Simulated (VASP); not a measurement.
# How uniaxial stress along [111] changes ZnS (F-43m), part 2 of 2

Strain engineering needs slopes: what does uniaxial stress along [111] do to the lattice and the band edges of ZnS?

VASP 6.6.1, plane waves and PAW; the level of theory is named at each step.

So far. Step 5 (Band edges, r2SCAN with spin-orbit coupling): The run ends at a pressure of 3.34 GPa, with forces up to 0.013 eV/Å.

## Step 6: The table

Runs beyond LDA use the data sets made with LDA; this shifts their levels slightly, and their total energies have another zero (at TB-mBJ, which has no energy functional, they mean nothing).

The other members went through these steps as far as the tables show, with the same cutoff and, step by step, the same mesh; 43 runs are not shown. The session took 4.8 core hours (wall time by ranks) on a shared machine.

| strain along the axis (%) | strain across the axis (%) | stress along the axis, tension positive (GPa) | energy above the unstrained row (meV/atom) | gap on the mesh, LDA (eV) |
| --- | --- | --- | --- | --- |
| -2.000 | 0.499 | -2.566 | 3.137 | 2.091 |
| -1.500 | 0.368 | -1.922 | 1.785 | 2.108 |
| -1.000 | 0.238 | -1.265 | 0.819 | 2.124 |
| -0.500 | 0.109 | -0.650 | 0.218 | 2.139 |
| 0 | -0.012 | 0.020 | 0.000 | 2.151 |
| 0.500 | -0.138 | 0.656 | 0.161 | 2.127 |
| 1.000 | -0.261 | 1.319 | 0.696 | 2.100 |
| 1.500 | -0.383 | 1.968 | 1.602 | 2.072 |
| 2.000 | -0.498 | 2.615 | 2.884 | 2.042 |

Slopes at zero strain, from cubics through all rows: strain ratio -0.250, stress over strain 130 GPa.

Band edges at TB-mBJ with spin-orbit coupling, counted from the valence-band top at Γ, spin-orbit pairs averaged, with one row partly withheld:

| strain along the axis (%) | gap (eV) | conduction band at Γ (eV) | Δ or X valley along z (eV) | Δ or X valley along x (eV) | L valley along [111] (eV) | L valley along [-111] (eV) | second valence level below the top (eV) | third valence level below the top (eV) |
| --- | --- | --- | --- | --- | --- | --- | --- | --- |
| -2.000 | 3.844 | 3.844 | 4.255 | 4.255 | 4.520 | 4.773 | 0.124 | 0.151 |
| -1.500 | 3.860 | 3.860 | 4.292 | 4.292 | ? | 4.775 | 0.092 | 0.120 |
| -1.000 | 3.875 | 3.875 | 4.326 | 4.326 | 4.651 | 4.777 | 0.060 | 0.090 |
| -0.500 | 3.888 | 3.888 | 4.357 | 4.357 | 4.718 | 4.779 | 0.027 | 0.060 |
| 0 | 3.893 | 3.893 | 4.380 | 4.380 | 4.776 | 4.775 | 0.000 | 0.040 |
| 0.500 | 3.869 | 3.869 | 4.372 | 4.372 | 4.808 | 4.743 | 0.017 | 0.060 |
| 1.000 | 3.844 | 3.844 | 4.362 | 4.362 | 4.839 | 4.712 | 0.022 | 0.090 |
| 1.500 | 3.816 | 3.816 | 4.349 | 4.349 | 4.870 | 4.680 | 0.025 | 0.124 |
| 2.000 | 3.786 | 3.786 | 4.335 | 4.335 | 4.899 | 4.649 | 0.026 | 0.159 |

Conduction masses, in electron masses:

| strain along the axis (%) | conduction mass at Γ, along the axis | conduction mass at Γ, across it |
| --- | --- | --- |
| -2.000 | 0.295 | 0.258 |
| -1.500 | 0.283 | 0.257 |
| -1.000 | 0.283 | 0.262 |
| -0.500 | 0.271 | 0.264 |
| 0 | 0.262 | 0.263 |
| 0.500 | 0.262 | 0.272 |
| 1.000 | 0.256 | 0.274 |
| 1.500 | 0.250 | 0.278 |
| 2.000 | 0.244 | 0.281 |

Band edges at r2SCAN with spin-orbit coupling, counted from the valence-band top at Γ, spin-orbit pairs averaged:

| strain along the axis (%) | gap (eV) | conduction band at Γ (eV) | Δ or X valley along z (eV) | Δ or X valley along x (eV) | L valley along [111] (eV) | L valley along [-111] (eV) | second valence level below the top (eV) | third valence level below the top (eV) |
| --- | --- | --- | --- | --- | --- | --- | --- | --- |
| -2.000 | 2.886 | 2.886 | 3.438 | 3.438 | 3.628 | 3.919 | 0.128 | 0.167 |
| -1.500 | 2.903 | 2.903 | 3.479 | 3.479 | 3.701 | 3.918 | 0.095 | 0.135 |
| -1.000 | 2.917 | 2.917 | 3.515 | 3.515 | 3.772 | 3.917 | 0.061 | 0.104 |
| -0.500 | 2.929 | 2.929 | 3.547 | 3.547 | 3.845 | 3.915 | 0.028 | 0.074 |
| 0 | 2.933 | 2.933 | 3.571 | 3.571 | 3.909 | 3.908 | 0.000 | 0.055 |
| 0.500 | 2.908 | 2.908 | 3.562 | 3.562 | 3.946 | 3.872 | 0.019 | 0.074 |
| 1.000 | 2.880 | 2.880 | 3.550 | 3.550 | 3.982 | 3.837 | 0.028 | 0.104 |
| 1.500 | 2.850 | 2.850 | 3.535 | 3.535 | 4.019 | 3.801 | 0.032 | 0.139 |
| 2.000 | 2.817 | 2.818 | 3.518 | 3.518 | 4.053 | 3.765 | 0.034 | 0.175 |

Conduction masses, in electron masses:

| strain along the axis (%) | conduction mass at Γ, along the axis | conduction mass at Γ, across it |
| --- | --- | --- |
| -2.000 | 0.223 | 0.194 |
| -1.500 | 0.216 | 0.195 |
| -1.000 | 0.213 | 0.198 |
| -0.500 | 0.206 | 0.198 |
| 0 | 0.200 | 0.201 |
| 0.500 | 0.197 | 0.204 |
| 1.000 | 0.190 | 0.205 |
| 1.500 | 0.185 | 0.207 |
| 2.000 | 0.182 | 0.211 |

## Step 7: Fit and prediction

The quantity to fit is the splitting of the L valleys ([111] less [-111]) at TB-mBJ with spin-orbit coupling: -0.253, -0.126, -0.061, 0.001, 0.065, 0.127, 0.189, 0.251 eV in the rows shown.

A least-squares parabola through the 8 rows shown, with d the strain along the axis less the strain across it, in %: E = − 2.20e-4 d² + 0.1008 d + 1.15e-4 (eV), r.m.s. residual 3.5e-4 eV.

At d = -1.868 this predicts -0.1890 eV.

## Step 8: Prediction against calculation

The calculation gives -0.1889 eV, so the prediction is 0.0001 eV too low.

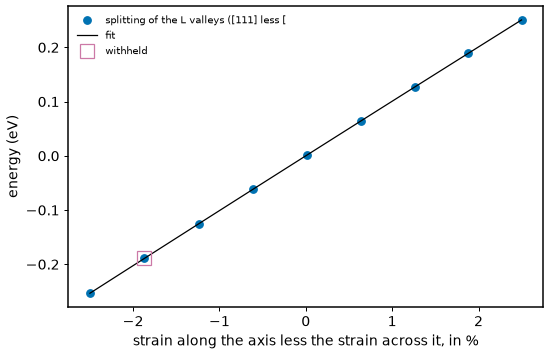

The rows, the fit and the withheld row.

The splitting is Ξu times 8/9 of d, with d as a fraction, so the linear term gives Ξu = 11.3 eV.

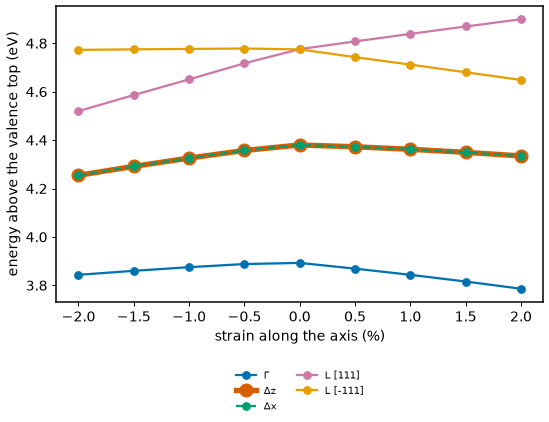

Conduction valleys at TB-mBJ with spin-orbit coupling.

## Step 9: Summary of results

```
Poisson ratio                                               : 0.250
Young's modulus along the axis                              : 130 GPa
gap of the unstrained cell, TB-mBJ with spin-orbit coupling : 3.89 eV
gap of the unstrained cell, r2SCAN with spin-orbit coupling : 2.93 eV
shear deformation potential Ξu of the L valleys             : 11.3 eV
error of the predicted row                                  : -0.1 meV
```

As a check, the curvature of the energy gives 130 GPa for the same modulus (energy per volume = E/2 × strain²), 0 % from the slope of the stress. At TB-mBJ with spin-orbit coupling the lowest conduction valley is Γ throughout, and the gap runs between 3.79 and 3.89 eV. At r2SCAN with spin-orbit coupling the lowest conduction valley is Γ throughout, and the gap runs between 2.82 and 2.93 eV. Hole masses are left out throughout, since the top bands are degenerate or cross in many series; of conduction masses, those of the Γ, L and (for Si and Ge under (001) strain) Δ valleys are kept where they change by under an eighth between rows. A measured gap of unstrained ZnS is 3.85 eV (arxiv:0911.5022, direct gap E0 at Gamma, 19 K); the static gaps here belong to the lattice relaxed at LDA. TB-mBJ is a potential fitted for gaps; it has no energy functional, so its total energies and forces mean nothing, and its bands tend to come out too narrow. r2SCAN opens gaps somewhat over GGA but leaves them below measured values as a rule. Δ or X levels are the lowest on their line, refined by a parabola unless they lie at X; the gap is read from all points sampled and can differ from the lowest valley by some meV, or by tens of meV where strain moves the valence top off Γ. Temperature, zero-point motion and excitons are left out.

Wall times in the study that this comes from, which may hold more runs than are used here (VASP, ZnS, 2 atoms, cutoff 450 eV), on shared hosts:

| run | level | k-mesh | hardware | runs | wall time |
| --- | --- | --- | --- | --- | --- |
| cell relaxation | LDA | 10×10×10 | 12 MPI ranks of Intel Xeon 6975P-C (Granite Rapids) | 2 | 2.6 to 5 s each |
| relaxation of atoms | LDA | 10×10×10 | 3 MPI ranks of Intel Xeon 6975P-C (Granite Rapids) | 26 | 6.4 to 27 s each |
| SCF and bands | TB-mBJ, spin-orbit | 8×8×8 | 3 MPI ranks of Intel Xeon 6975P-C (Granite Rapids) | 9 | 3.7 to 4.9 min each |
| SCF and bands | r2SCAN, spin-orbit | 8×8×8 | 3 MPI ranks of Intel Xeon 6975P-C (Granite Rapids) | 9 | 4.7 to 5.6 min each |

[Lines on the potential files, build, host, timing and source positions are cut from VASP's logs without a mark.]

[Logs are printed without paths, hosts, clocks, repeated set-up lines and the standing remarks that a program may print on its own settings, such as how far it seeks lower states.]

[Hosts, paths, dates, database ids (printed as entryN), source tags and the programs' standing remarks are cut or masked in the printed files.]

[In band tables of VASP the shares of atoms and orbitals are scaled to a sum of 1 inside the atoms' spheres.]
